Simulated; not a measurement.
# Charge state 0 of B_As in NaAsF6 (R-3), part 2 of 2

One charge state (0) of a substitutional impurity in NaAsF6 (R-3), run in a cell of 64 host atoms with 1 As taken out and 1 B put in.

Plane-wave PAW DFT, PBEsol; relaxation and single points of a defect supercell.

So far: Starting point; Relaxation, PBEsol.

In doubt: warnings of the run leave room for a lower electronic state (step 2), so energies may not be the lowest and differences between runs may mislead.

### 2. Relaxation, PBEsol (continued)

Level of this step: plane-wave PAW DFT, PBEsol; relaxation of all atoms of a defect supercell.

Relaxation path:

```
step  energy less that of the first step (eV)  largest force component (eV/Å)
   1                                   0.0000                          3.3711
   2                                  -1.8879                          2.1946
   3                                  -2.5759                          0.1533
   4                                  -2.5906                          0.0077
   5                                  -2.5906                          0.0077
```

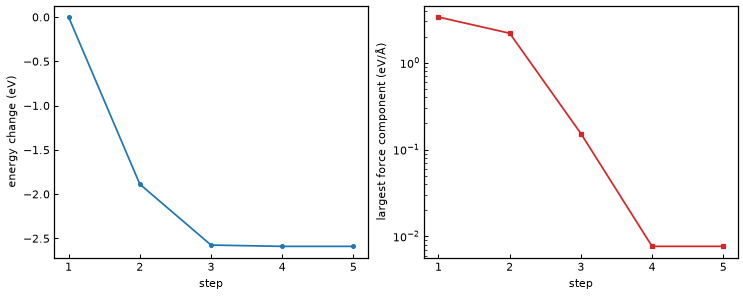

Energy and largest force along the relaxation.

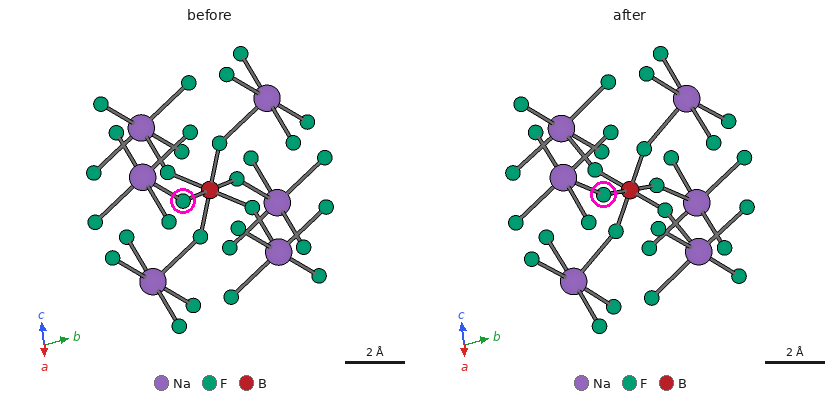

Before and after: the atoms that start within 5 Å of the centre. F48, which moves most, is ringed if it is among them.

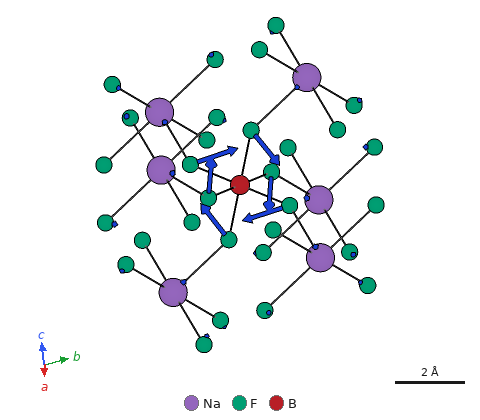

Displacements in the relaxation from the typed sites near the centre, exaggerated, the mean shift taken out; the longest in the cell stands for 0.28 Å.

The atoms that moved most (Å, from the sites as typed, ahead of the random displacement, the mean shift of all atoms taken out):

```
atom      dx      dy      dz  length
 F48  -0.184  -0.180  -0.102   0.277
 F12  -0.247   0.067   0.099   0.275
 F35   0.061  -0.246   0.101   0.273
 F30  -0.066   0.243  -0.101   0.272
 F21   0.179   0.177   0.101   0.271
 F55   0.242  -0.070  -0.100   0.271
 F38  -0.034   0.027   0.004   0.044
 F52  -0.039  -0.019   0.004   0.043
```

The largest force component ends at 0.0077 eV/Å, within the tolerance of 0.02 eV/Å. The energy fell by 2.59 eV, counted from the randomly displaced start.

Neighbours of B58 at the end:

```
atom  distance (Å)
 F48         1.572
 F30         1.572
 F55         1.572
 F21         1.574
 F12         1.574
 F35         1.575
Na25         3.865
Na17         3.867
 Na9         3.868
Na49         3.869
Na41         3.869
Na33         3.869
```

### 3. Single point on the relaxed structure

Defect states can disperse in a cell of this size, so the energy is taken again at a 2×2×2 shifted mesh, on the relaxed structure. This run also reports how far each state near the gap is spread.

The sampling is now a 2×2×2 shifted mesh.

q0.point/input.yaml reads:

```yaml
crystal:
  checkpoint: "../q0.relax_smeared.run"
  host: checkpoint
basis:
  ecutwfc: 420
  xc_grid: 2
hamiltonian:
  xc: pbesol
kpoints:
  mp_grid: { grid: [2, 2, 2], shift: [0.5, 0.5, 0.5] }
scf:
  occupations: { method: fermi_dirac, width: 0.01 }
  max_iter: 80
output:
  forces: true
  eigenvalues: true
  charged_corrections:
    epsilon: 1.84
    static_epsilon: [3.75, 3.75, 3.97]
    defect_position: [0.5, 0.5, 0.5]
  eigenstates: { localisation: true }
  populations: true
  band_densities: [{ bands: [v1, v1] }, { bands: [c1, c1] }]
  write_density: true
  write_potential: true
  volumetric_format: npy
checkpoint:
  read: "../q0.relax_smeared.run"
  write: "../q0.point.run"
  compress: false
  write_wavefunctions: false
  write_every: 100000
```

Command:

```bash
> dft run input.yaml --threads 4 --pin off --max-ram 7536MiB --backend cpu --events-out ev --progress --plain --runs-dir out
```

Numbers of over 12 decimals in the logs are rounded to 6 here.

Log:

```text
[...]
crystal.checkpoint: the structure is that of <dir>, a `relax` run, at its step 5: its result, under pbesol at a charge of 0 e; 64 atoms read, 0 with a starting moment; crystal.structure_sha256 for this input is
[...]
Crystal: 64 atoms, lattice volume = 948.449 Å³
Basis set: ecut = 420 eV, 18487 PW (Γ), exchange–correlation on 160×160×160 points (8 copies of the dense FFT grid, shifted against one another)
Bands: 322, of which v1, the nominal top of the filled ones, is band 258 counted from 1 (257 counted from 0)
Symmetry: 1 space group operations
[...]
k-points: 4 of 8 (time reversal used)
[...]
Stability of the state it starts from, as read at its close in the unpolarized treatment: not read negative (Ritz values of 1 − χ₀K, real part plus size of imaginary part, from 1.5 to 1.8, by its mixing steps under no symmetry)
[...]
SCF iter  13: F=-84086.106099 eV  HF=-84086.106099 eV  |F-HF|=1.26e-8  |Δ(HF+E_count)|=   2.47e-8  Δρ=2.64e-6  dr2=5.39e-8  ethr=1.94e-11  ⟨swp⟩=6.0  Hψ=6513  notcnv=0
SCF 1 converged in 13 iterations: F = -84086.106099 eV  dr2 = 5.39e-8
[...]
SCF converged after 13 iterations
Free energy (F): -84086.106099 eV
[...]
Internal energy: -84086.067995 eV  (E = F + TS)
E sigma→0 (E₀):  -84086.087047 eV
Entropy (-TS):   -0.038104 eV (-0.595 meV/atom)
Fermi energy:    -0.820464 eV
[...]
--- Forces (eV/Å), atoms counted from 1 ---
  atom   1  Na    -0.00061720    -0.00098857    -0.00037932
  atom   2  As     0.00222733     0.00077232     0.00239305
  [... 6 atoms left out ...]
  atom   9  Na    -0.00212060     0.00057067     0.00226556
  [... 2 atoms left out ...]
  atom  12  F      0.00141872    -0.00107680     0.00517520
  [... 4 atoms left out ...]
  atom  17  Na    -0.00135562     0.00184749     0.00452107
  [... 3 atoms left out ...]
  atom  21  F     -0.00144943     0.00027627     0.00417645
  [... 8 atoms left out ...]
  atom  30  F     -0.00190433    -0.00283013    -0.00453135
  [... 2 atoms left out ...]
  atom  33  Na     0.00231359    -0.00302281     0.00366268
  [... 1 atom left out ...]
  atom  35  F     -0.00038215     0.00177997     0.00450387
  [... 12 atoms left out ...]
  atom  48  F      0.00323646     0.00013442    -0.00230875
  [... 6 atoms left out ...]
  atom  55  F      0.00007214     0.00273139    -0.00460609
  [... 2 atoms left out ...]
  atom  58  B      0.00064761     0.00036276    -0.00236900
  [... 6 atoms left out ...]
  max |Σ_I F_I| component: 1.42e-4 eV/Å
--- Band table (eV) ---
[...]
[... further k-points left out ...]
--- Löwdin populations: 64 sites ---
  site symbol       q [e]
     0     Na      8.1970
     1     As     12.7422
  [... 6 atoms left out ...]
     8     Na      8.1974
  [... 2 atoms left out ...]
    11      F      7.2428
  [... 4 atoms left out ...]
    16     Na      8.1974
  [... 3 atoms left out ...]
    20      F      7.2425
  [... 8 atoms left out ...]
    29      F      7.2430
  [... 2 atoms left out ...]
    32     Na      8.1974
  [... 1 atom left out ...]
    34      F      7.2428
  [... 12 atoms left out ...]
    47      F      7.2422
  [... 6 atoms left out ...]
    54      F      7.2426
  [... 2 atoms left out ...]
    57      B      2.1477
  [... 6 atoms left out ...]
  spilling = 0.004651 (of n_electrons = 516.000000)
--- Band densities, each state counted as filled ---
  window                                       electrons  max residual (eV)  cut levels
  bands: [v1, v1]                               2.000000             5.4e-9           4
  bands: [c1, c1]                               2.000000             5.4e-9           4
```

The job ended after 76 s (4 threads of AMD EPYC 7R32 (Zen 2), shared host; peak memory 5.1 GiB).

Under PBEsol at a 2×2×2 shifted mesh the largest force component on this structure is 0.01 eV/Å.

From eigenstates.tsv, first k-point; energies on the run's zero. The participation number counts the atoms that a state is spread over, of 64; bands count from 0.

```
spin  band  energy (eV)  occupation  participation  largest share on  share
both   253       -1.315        2.00            9.5               F24   0.14
both   254       -1.292        2.00            6.0               F24   0.21
both   255       -1.290        2.00            6.0               F38   0.23
both   256       -0.827        1.33            6.2               F12   0.17
both   257       -0.827        1.30            5.5               F35   0.23
both   258       -0.827        1.30            5.5               F21   0.24
both   259        4.388        0.00           48.0              As50   0.04
both   260        4.892        0.00           37.0              As34   0.06
both   261        4.990        0.00           20.9              As50   0.14
both   262        4.992        0.00           22.4              As26   0.11
both   263        5.066        0.00           22.3              As34   0.12
```

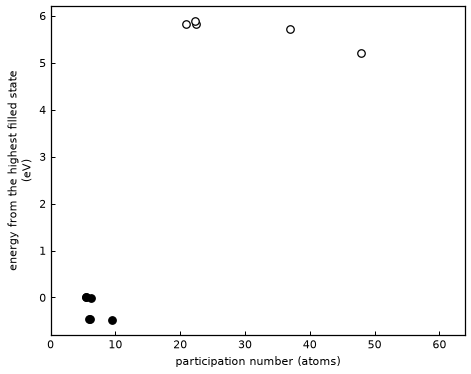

States next to the filling edge at the first k-point: energy against spread. Filled marks are occupied, open marks empty.

Valence electrons by atom (Löwdin), nearest atoms first, with the excess over far atoms of the same element, which can also hold differences between inequivalent host sites (the log counts sites from 0):

```
atom  distance from the centre (Å)  electrons  excess
 B58                          0.01      2.148       -
 F35                          1.57      7.243  -0.215
 F12                          1.57      7.243  -0.215
 F48                          1.57      7.242  -0.216
 F21                          1.57      7.243  -0.215
 F55                          1.58      7.243  -0.215
 F30                          1.58      7.243  -0.215
Na33                          3.86      8.197   0.000
```

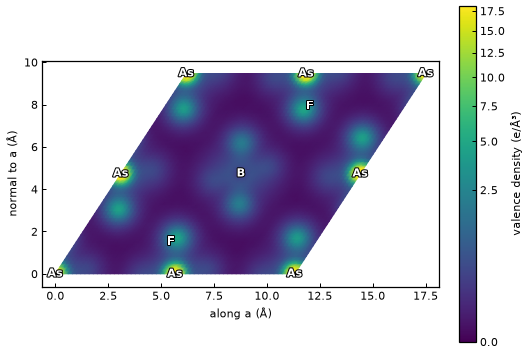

Valence density in the ac plane at fractional y = 0.500, through the centre, with atoms of As and F and B within 0.45 Å of it. It is the smooth field of the valence electrons, not physical close to the nuclei. The colour scale is stretched toward low values.

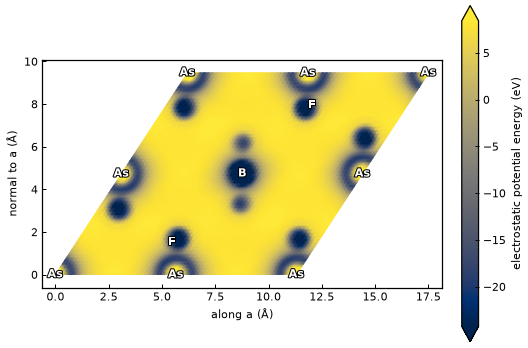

Electrostatic potential energy in the ac plane at fractional y = 0.500, through the centre, with atoms of As and F and B within 0.45 Å of it. With pseudopotentials it is smooth inside the atoms' cores, unlike the true potential.

### 4. Summary of results

```
charge                                                                 : 0
total moment                                                           : none, the run has no spin polarisation
energy over the lowest state of this charge, uncorrected               : 2.63 eV
energy gained in the first finished relaxation of this state as set up : 2.59 eV, from the randomly displaced start
largest displacement from the ideal sites                              : 0.28 Å
neighbours of B58                                                      : F 1.57, F 1.57, F 1.57, F 1.57, F 1.57, F 1.57 Å
move of B58 off its site                                               : 0.00 Å
states at the filling edge                                             : filled in part
```

What this shows: At charge 0 the cell relaxes by 2.59 eV from its start (a figure that depends in part on that start) in its first finished relaxation; after the last one (PBEsol) atoms stand up to 0.28 Å from the ideal sites. Another run of this charge, with another spin or start, lies 2.63 eV lower under PBEsol at a 2×2×2 shifted mesh, so this is not the ground state. The energy fell by 2.591 eV from the randomly displaced start; against the sites as typed, F48 ends farthest off, by 0.28 Å, once the mean shift is taken out. Under PBEsol at a 2×2×2 shifted mesh, some levels at the filling edge are filled in part, under a smearing of 0.01 eV. Fixed occupations did not converge here, and a width of 0.01 eV did. What this leaves open: PBEsol makes the gap too small and tends to spread out bound carriers.

[Logs are printed without paths, hosts, clocks, repeated set-up lines and the standing remarks that a program may print on its own settings, such as how far it seeks lower states.]

[Hosts, paths, dates, database ids (printed as entryN), source tags and the programs' standing remarks are cut or masked in the printed files.]

[A defect's name tells the site on which it was built; relaxed atoms can leave that site.]

[For some hosts the program warned that the k-mesh of the response run may be too coarse for force constants and the static dielectric constant; such warnings are not shown here.]
